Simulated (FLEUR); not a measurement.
# Magnetic state of HoClO from several starts

Does HoClO prefer parallel or opposed moments?

Main program and level: FLEUR MaX-R8.1; PBE with U = 6 eV on Ho f; all-electron FLAPW, Dirac cores, scalar-relativistic bands.

## 1. Set-up

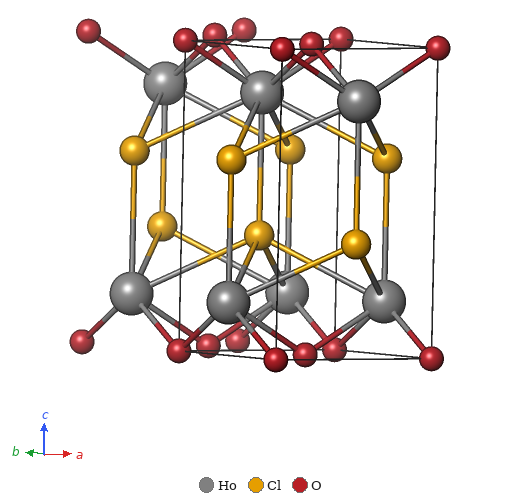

The starting structure, seen slightly off an axis (holmium grey, chlorine orange, oxygen red). 1×2×1 cells are drawn. Some periodic images of atoms are drawn too.

As a file:

```cif
data_structure
_symmetry_space_group_name_H-M 'P 1'
_symmetry_Int_Tables_number 1
_cell_length_a 3.8930
_cell_length_b 3.8930
_cell_length_c 6.6020
_cell_angle_alpha 90.000
_cell_angle_beta 90.000
_cell_angle_gamma 90.000
_cell_volume 100.06
loop_
_atom_site_label
_atom_site_type_symbol
_atom_site_fract_x
_atom_site_fract_y
_atom_site_fract_z
_atom_site_occupancy
Ho1 Ho 0.00000 0.50000 0.17000 1
Ho2 Ho 0.50000 0.00000 0.83000 1
Cl3 Cl 0.00000 0.50000 0.63000 1
Cl4 Cl 0.50000 0.00000 0.37000 1
O5 O 0.00000 0.00000 0.00000 1
O6 O 0.50000 0.50000 0.00000 1
```

## 2. Order 1, typed as ferro ++

The parallel start is the test of whether parallel moments hold. The U counters the self-interaction that shrinks the moments of a localised shell.

The file n_mmp_mat seeds the f occupations with whole cubic orbitals by Hund's first rule, so that the U acts from the first pass. inpgen writes inp.xml from crystal.txt; cutoffs, mixing, functional, smearing and local orbitals are then set in the file. The k list default-1 (kpts.xml, not shown) is a Γ-centred 6×6×6 mesh; where the ranks do not divide the number of points, some are split in two of half the weight.

The input, inp.xml:

```
<?xml version="1.0" encoding="UTF-8" standalone="no"?>
<fleurInput fleurInputVersion="0.39">
   <comment>
      HoClO
   </comment>
   <calculationSetup>
      <cutoffs Kmax="4.03" Gmax="12.1" GmaxXC="12.1" numbands="0"/>
      <scfLoop itmax="130" minDistance="0.0001" maxIterBroyd="15" imix="Anderson" alpha="0.05" precondParam="0.0" spinf="2.0" sdNocoIR="T"/>
      <coreElectrons ctail="T" frcor="F" kcrel="0" coretail_lmax="0"/>
      <xcFunctional name="pbe" relativisticCorrections="F"/>
      <magnetism jspins="2"/>
      <soc l_soc="F" theta="0.0" phi="0.0" spav="F"/>
      <expertModes spex="0" secvar="F"/>
      <geometryOptimization l_f="F" forcealpha="1.0" forcemix="BFGS" epsdisp="0.00001" epsforce="0.00001"/>
      <ldaU l_linMix="F" mixParam="0.05" spinf="1.0"/>
   </calculationSetup>
   <cell>
      <bzIntegration valenceElectrons="68.0" mode="hist" fermiSmearingEnergy="0.00293995">
         <kPointListSelection listName="default-1"/>
         <xi:include xmlns:xi="http://www.w3.org/2001/XInclude" href="kpts.xml"> </xi:include>
      </bzIntegration>
      <xi:include xmlns:xi="http://www.w3.org/2001/XInclude" href="sym.xml"> </xi:include>
      <bulkLattice scale="1.0">
         <bravaisMatrix>
            <row-1>    7.3567038030677994     0.0000000000000000     0.0000000000000000</row-1>
            <row-2>    0.0000000000000000     7.3567038030677994     0.0000000000000000</row-2>
            <row-3>    0.0000000000000000     0.0000000000000000    12.4759718746092005</row-3>
         </bravaisMatrix>
      </bulkLattice>
   </cell>
   <atomSpecies>
      <species name="Holmium (H4.001" element="Ho" atomicNumber="67">
         <mtSphere radius="2.64" gridPoints="873" logIncrement="0.015"/>
         <atomicCutoffs lmax="10" lnonsphr="8"/>
         <electronConfig flipSpins="F">
            <coreConfig>(1s1/2) (2s1/2) (2p1/2) (2p3/2) (3s1/2) (3p1/2) (3p3/2) (4s1/2) (3d3/2) (3d5/2) (4p1/2) (4p3/2) (4d3/2) (4d5/2)</coreConfig>
            <valenceConfig>(5s1/2) (5p1/2) (5p3/2) (6s1/2) (4f5/2) (4f7/2)</valenceConfig>
            <stateOccupation state="(4f5/2)" spinUp="3.0" spinDown="1.7142857142857"/>
            <stateOccupation state="(4f7/2)" spinUp="4.0" spinDown="2.2857142857143"/>
         </electronConfig>
         <energyParameters s="6" p="6" d="5" f="4"/>
         <ldaU l="3" U="6.0" J="0.0" l_amf="F"/>
         <lo type="SCLO" l="0" n="5" eDeriv="0"/>
         <lo type="SCLO" l="1" n="5" eDeriv="0"/>
      </species>
      <species name="Chlorine (Cl)" element="Cl" atomicNumber="17">
         <mtSphere radius="2.8" gridPoints="925" logIncrement="0.013"/>
         <atomicCutoffs lmax="10" lnonsphr="8"/>
         <electronConfig flipSpins="F">
            <coreConfig>(1s1/2) (2s1/2) (2p1/2) (2p3/2)</coreConfig>
            <valenceConfig>(3s1/2) (3p1/2) (3p3/2)</valenceConfig>
            <stateOccupation state="(3p1/2)" spinUp="0.833333" spinDown="0.833333"/>
            <stateOccupation state="(3p3/2)" spinUp="1.666667" spinDown="1.666667"/>
         </electronConfig>
         <energyParameters s="3" p="3" d="3" f="4"/>
      </species>
      <species name="Oxygen (O)" element="O" atomicNumber="8">
         <mtSphere radius="1.49" gridPoints="493" logIncrement="0.021"/>
         <atomicCutoffs lmax="6" lnonsphr="4"/>
         <electronConfig flipSpins="F">
            <coreConfig>(1s1/2)</coreConfig>
            <valenceConfig>(2s1/2) (2p1/2) (2p3/2)</valenceConfig>
            <stateOccupation state="(2p1/2)" spinUp="0.666667" spinDown="0.666667"/>
            <stateOccupation state="(2p3/2)" spinUp="1.333333" spinDown="1.333333"/>
         </electronConfig>
         <energyParameters s="2" p="2" d="3" f="4"/>
      </species>
   </atomSpecies>
   <atomGroups>
      <atomGroup species="Holmium (H4.001">
         <relPos label="                   1">-1.000/4.000 1.000/4.000 .1700000000</relPos>
         <relPos label="                   2">1.000/4.000 -1.000/4.000 -.1700000000</relPos>
         <force calculate="T" relaxXYZ="TTT"/>
      </atomGroup>
      <atomGroup species="Chlorine (Cl)">
         <relPos label="                   3">-1.000/4.000 1.000/4.000 -.3700000000</relPos>
         <relPos label="                   4">1.000/4.000 -1.000/4.000 .3700000000</relPos>
         <force calculate="T" relaxXYZ="TTT"/>
      </atomGroup>
      <atomGroup species="Oxygen (O)">
         <relPos label="                   5">-1.000/4.000 -1.000/4.000 .0000000000</relPos>
         <relPos label="                   6">1.000/4.000 1.000/4.000 .0000000000</relPos>
         <force calculate="T" relaxXYZ="TTT"/>
      </atomGroup>
   </atomGroups>
   <output dos="F" band="F" slice="F">
      <bandDOS minEnergy="-.5*Htr" maxEnergy="0.5*Htr" sigma="0.015" storeEVData="T"/>
      <plotting iplot="0" polar="F">
         <plot TwoD="T" vec1="  1.0  0.0  0.0" vec2="  0.0  1.0  0.0" vec3="  0.0  0.0  1.0" zero="  0.0  0.0  0.0" file="plot"/>
      </plotting>
      <moessbauerParams electricFieldGradient="F" isomerShift="F" coreHyperfine="F" valenceHyperfine="F"/>
   </output>
</fleurInput>
```

The input, crystal.txt:

```
HoClO
&input film=F cartesian=F /
3.89300000000  0.00000000000  0.00000000000
0.00000000000  3.89300000000  0.00000000000
0.00000000000  0.00000000000  6.60200000000
1.8897261246
1.0 1.0 1.0

6
67 0.00000000000  0.50000000000  0.17000000000 : 4.001
67 0.50000000000  0.00000000000  0.83000000000 : 4.001
17 0.00000000000  0.50000000000  0.63000000000
17 0.50000000000  0.00000000000  0.37000000000
8 0.00000000000  0.00000000000  0.00000000000
8 0.50000000000  0.50000000000  0.00000000000

&kpt div1=6 div2=6 div3=6 gamma=T /
```

Started as:

```bash
$ OMP_NUM_THREADS=1 inpgen -f crystal.txt > inpgen.log  # inp.xml is then edited as shown
$ OMP_NUM_THREADS=1 mpirun -n 4 fleur_MPI > fleur.log
```

What it wrote:

```text
Welcome to FLEUR        (www.flapw.de)
      MaX-Release 8.1          (www.max-centre.eu)

 ========== k-point set info ==========
 Selected k-point list: default-1
 k-point list type: mesh
 6 x 6 x 6
 Number of k points: 40

 ------------Calculation Setup---------------------------
 Number of MPI-tasks      :            4
 Number of PE/node        :            4
 Number of OMP-threads    :            1
 k-points in parallel     :            4
 pe's per k-point         :            1
 No of k-point loops      :           10
 Eigenvalue solver        :       lapack
 Number of basis functions:          796
 Approximate size of matrices (H+S) per k-point:         0.009 GB
 --------------------------------------------------------
 Iteration:     1   Distance:      53.02496612 me/bohr^3
 Iteration:     2   Distance:      47.87854159 me/bohr^3
 Iteration:     3   Distance:      36.63981319 me/bohr^3
 Iteration:     4   Distance:      24.31470833 me/bohr^3
 Iteration:     5   Distance:       7.61920371 me/bohr^3
 Iteration:     6   Distance:       4.05003674 me/bohr^3
 Iteration:     7   Distance:       2.64604131 me/bohr^3
 Iteration:     8   Distance:       0.86383360 me/bohr^3
 Iteration:     9   Distance:       0.35717807 me/bohr^3
 Iteration:    10   Distance:       0.28248498 me/bohr^3
 Iteration:    11   Distance:       0.15867190 me/bohr^3
 Iteration:    12   Distance:       0.02805951 me/bohr^3
 Iteration:    13   Distance:       0.02322340 me/bohr^3
 Iteration:    14   Distance:       0.01305170 me/bohr^3
 Iteration:    15   Distance:       0.01118791 me/bohr^3
 Iteration:    16   Distance:       0.01004556 me/bohr^3
 Iteration:    17   Distance:       0.00338656 me/bohr^3
 Iteration:    18   Distance:       0.00189875 me/bohr^3
 Iteration:    19   Distance:       0.00072912 me/bohr^3
 Iteration:    20   Distance:       0.00037950 me/bohr^3
 Iteration:    21   Distance:       0.00032071 me/bohr^3
 Iteration:    22   Distance:       0.00020708 me/bohr^3
 Iteration:    23   Distance:       0.00012807 me/bohr^3
 Iteration:    24   Distance:       0.00004448 me/bohr^3

 ********************************************************************
 Run finished successfully
 Stop message:
   all done
 ********************************************************************

--- out.xml (last complete iteration) ---
<iteration numberForCurrentRun="   24" overallNumber="   24">
         [... left out ...]
         <bandgap value="3.7821995541" units="eV"/>
         <sumValenceSingleParticleEnergies value="-7.8269662106" units="Htr"/>
         <FermiEnergy value="0.2642456416" units="Htr"/>
         <valenceDensity>
            <mtCharges spin="1">
               <mtCharge atomType="1" total="11.4497964" s="1.0678616" p="2.9924893" d="0.3575254" f="7.0126398"/>
               <mtCharge atomType="2" total="3.4915336" s="0.9607397" p="2.4940858" d="0.0279427" f="0.0061292"/>
               <mtCharge atomType="3" total="2.4268019" s="0.7414080" p="1.6821781" d="0.0027051" f="0.0004233"/>
            </mtCharges>
            <mtCharges spin="2">
               <mtCharge atomType="1" total="7.4546984" s="1.0636371" p="2.9810274" d="0.3350963" f="3.0556025"/>
               <mtCharge atomType="2" total="3.4941925" s="0.9606736" p="2.4973569" d="0.0275258" f="0.0060899"/>
               <mtCharge atomType="3" total="2.4331195" s="0.7426630" p="1.6874194" d="0.0025780" f="0.0003844"/>
            </mtCharges>
            <spinDependentCharge spin="1" total="38.0000000" interstitial="3.2637362" mtSpheres="34.7362638"/>
            <spinDependentCharge spin="2" total="30.0000000" interstitial="3.2359792" mtSpheres="26.7640208"/>
            <totalCharge value="68.0000000000"/>
         </valenceDensity>
         [... left out ...]
         <allElectronCharges>
            <spinDependentCharge spin="1" total="96.0000000" interstitial="3.2637449" mtSpheres="92.7362551"/>
            <spinDependentCharge spin="2" total="88.0000000" interstitial="3.2359891" mtSpheres="84.7640109"/>
            <totalCharge value="183.9999999782"/>
         </allElectronCharges>
         <magneticMomentsInMTSpheres units="muBohr">
            <globalMagMoment atomType="1" vec="0.00000   0.00000   3.99510"/>
            <localMagMoment atomType="1" vec="0.00000   0.00000   3.99510"/>
            <globalMagMoment atomType="2" vec="0.00000   0.00000  -0.00266"/>
            <localMagMoment atomType="2" vec="0.00000   0.00000  -0.00266"/>
            <globalMagMoment atomType="3" vec="0.00000   0.00000  -0.00632"/>
            <localMagMoment atomType="3" vec="0.00000   0.00000  -0.00632"/>
         </magneticMomentsInMTSpheres>
         <moessbauerParams unitsHFF="kG" unitsIS="e/bohr^3" unitsEFG="Htr/bohr^2">
         </moessbauerParams>
         <totalEnergy value="   -26331.1000573278" units="Htr">
            <sumOfEigenvalues value="   -16088.5531954246">
               <coreElectrons value="-16080.7262292140"/>
               <valenceElectrons value="-7.8269662106"/>
            </sumOfEigenvalues>
            <densityCoulombPotentialIntegral value="-44152.8986476746"/>
            <densityEffectivePotentialIntegral value="-44958.9521278995"/>
            <chargeDenXCDenIntegral value="-617.3912438941"/>
            <FockExchangeEnergyValence value="0.0000000000"/>
            <FockExchangeEnergyCore value="0.0000000000"/>
            <atomTypeDependentContributions atomType="1">
               <electronNucleiInteractionDifferentMTs value="31145.4383140980"/>
               <MadelungTerm value="-70.9569490098"/>
            </atomTypeDependentContributions>
            <atomTypeDependentContributions atomType="2">
               <electronNucleiInteractionDifferentMTs value="1103.0924052047"/>
               <MadelungTerm value="-7.2176602537"/>
            </atomTypeDependentContributions>
            <atomTypeDependentContributions atomType="3">
               <electronNucleiInteractionDifferentMTs value="174.8286916568"/>
               <MadelungTerm value="-8.3362821530"/>
            </atomTypeDependentContributions>
            <dftUCorrection value="-2.2118803049"/>
            <tkbTimesEntropy value="0.0000000000"/>
            <freeEnergy value="-26331.1000573278"/>
            <extrapolationTo0K value="-26331.1000573278"/>
         </totalEnergy>
         <ldaUDensityMatrix>
            <densityMatrixFor spin="1" atomType="1" uIndex="1" l="3" U="6.00000000" J="0.00000000">
               (+1.00227,+0.00000) (+0.00000,+0.00000) (+0.00000,+0.00000) (+0.00000,+0.00000) (+0.00087,+0.00000) (+0.00000,+0.00000) (+0.00000,+0.00000)
               (+0.00000,+0.00000) (+1.00452,+0.00000) (+0.00000,+0.00000) (+0.00000,+0.00000) (+0.00000,+0.00000) (+0.00395,+0.00000) (+0.00000,+0.00000)
               (+0.00000,+0.00000) (+0.00000,+0.00000) (+0.99852,+0.00000) (+0.00000,+0.00000) (+0.00000,+0.00000) (+0.00000,+0.00000) (+0.00087,+0.00000)
               (+0.00000,+0.00000) (+0.00000,+0.00000) (+0.00000,+0.00000) (+1.00202,+0.00000) (+0.00000,+0.00000) (+0.00000,+0.00000) (+0.00000,+0.00000)
               (+0.00087,+0.00000) (+0.00000,+0.00000) (+0.00000,+0.00000) (+0.00000,+0.00000) (+0.99852,+0.00000) (+0.00000,+0.00000) (+0.00000,+0.00000)
               (+0.00000,+0.00000) (+0.00395,+0.00000) (+0.00000,+0.00000) (+0.00000,+0.00000) (+0.00000,+0.00000) (+1.00452,+0.00000) (+0.00000,+0.00000)
               (+0.00000,+0.00000) (+0.00000,+0.00000) (+0.00087,+0.00000) (+0.00000,+0.00000) (+0.00000,+0.00000) (+0.00000,+0.00000) (+1.00227,+0.00000)
            </densityMatrixFor>
            <densityMatrixFor spin="2" atomType="1" uIndex="1" l="3" U="6.00000000" J="0.00000000">
               (+0.37871,+0.00000) (+0.00000,+0.00000) (+0.00000,+0.00000) (+0.00000,+0.00000) (-0.47484,+0.00000) (+0.00000,+0.00000) (+0.00000,+0.00000)
               (+0.00000,+0.00000) (+0.50870,+0.00000) (+0.00000,+0.00000) (+0.00000,+0.00000) (+0.00000,+0.00000) (+0.49863,+0.00000) (+0.00000,+0.00000)
               (+0.00000,+0.00000) (+0.00000,+0.00000) (+0.63335,+0.00000) (+0.00000,+0.00000) (+0.00000,+0.00000) (+0.00000,+0.00000) (-0.47484,+0.00000)
               (+0.00000,+0.00000) (+0.00000,+0.00000) (+0.00000,+0.00000) (+0.01408,+0.00000) (+0.00000,+0.00000) (+0.00000,+0.00000) (+0.00000,+0.00000)
               (-0.47484,+0.00000) (+0.00000,+0.00000) (+0.00000,+0.00000) (+0.00000,+0.00000) (+0.63335,+0.00000) (+0.00000,+0.00000) (+0.00000,+0.00000)
               (+0.00000,+0.00000) (+0.49863,+0.00000) (+0.00000,+0.00000) (+0.00000,+0.00000) (+0.00000,+0.00000) (+0.50870,+0.00000) (+0.00000,+0.00000)
               (+0.00000,+0.00000) (+0.00000,+0.00000) (-0.47484,+0.00000) (+0.00000,+0.00000) (+0.00000,+0.00000) (+0.00000,+0.00000) (+0.37871,+0.00000)
            </densityMatrixFor>
         </ldaUDensityMatrix>
         <ldaUDensityMatrixConvergence>
            <distance spin="1" distance="0.000000"/>
            <distance spin="2" distance="0.000001"/>
         </ldaUDensityMatrixConvergence>
         <densityConvergence units="me/bohr^3">
            <chargeDensity spin="1" distance="0.0000221158"/>
            <chargeDensity spin="2" distance="0.0000351015"/>
            <overallChargeDensity distance="0.0000382591"/>
            <spinDensity distance="0.0000444825"/>
         </densityConvergence>
      </iteration>
```

Elapsed: 91 s, on 4 MPI ranks of Intel Xeon 6975P-C (Granite Rapids), shared host; peak memory 0.43 GiB; 6.1 min of CPU time.

Spin moment in the muffin-tin sphere by atom:

| atom | spin moment in the muffin-tin sphere (μB) |
| --- | --- |
| Ho1 | 4.00 |
| Ho2 | 4.00 |
| Cl3 | 0.00 |
| Cl4 | 0.00 |
| O5 | -0.01 |
| O6 | -0.01 |

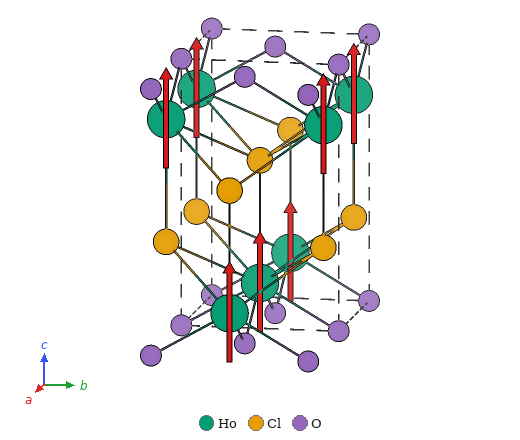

Spin moment in the muffin-tin sphere as arrows, the longest 4.00 μB. Up and down stand for the sign. Arrows give size and sign along the axis of quantisation, drawn up and down the page. 2×1×1 cells are drawn. Some periodic images of atoms are drawn too.

This step gave:

* free energy: -716505.7339 eV
* program's band gap on this mesh (in a metal only a level spacing): 3.782 eV
* magnetization: 8 μB
* final state: ferromagnetic

After 24 cycles the largest moment stands at 4.00 μB.

(Part 1 of 3 ends here.)

[Logs and program files are shortened in this print: banners, set-up blocks, solver, clock and traceback lines can be left out without a mark of their own.]

[Logs are printed without paths, hosts, clocks, repeated set-up lines and the standing remarks that a program may print on its own settings, such as how far it seeks lower states.]

[Hosts, paths, dates, database ids (printed as entryN), source tags and the programs' standing remarks are cut or masked in the printed files.]

[Where a cell is said to come from a database of computed structures, the database is the Materials Project.]
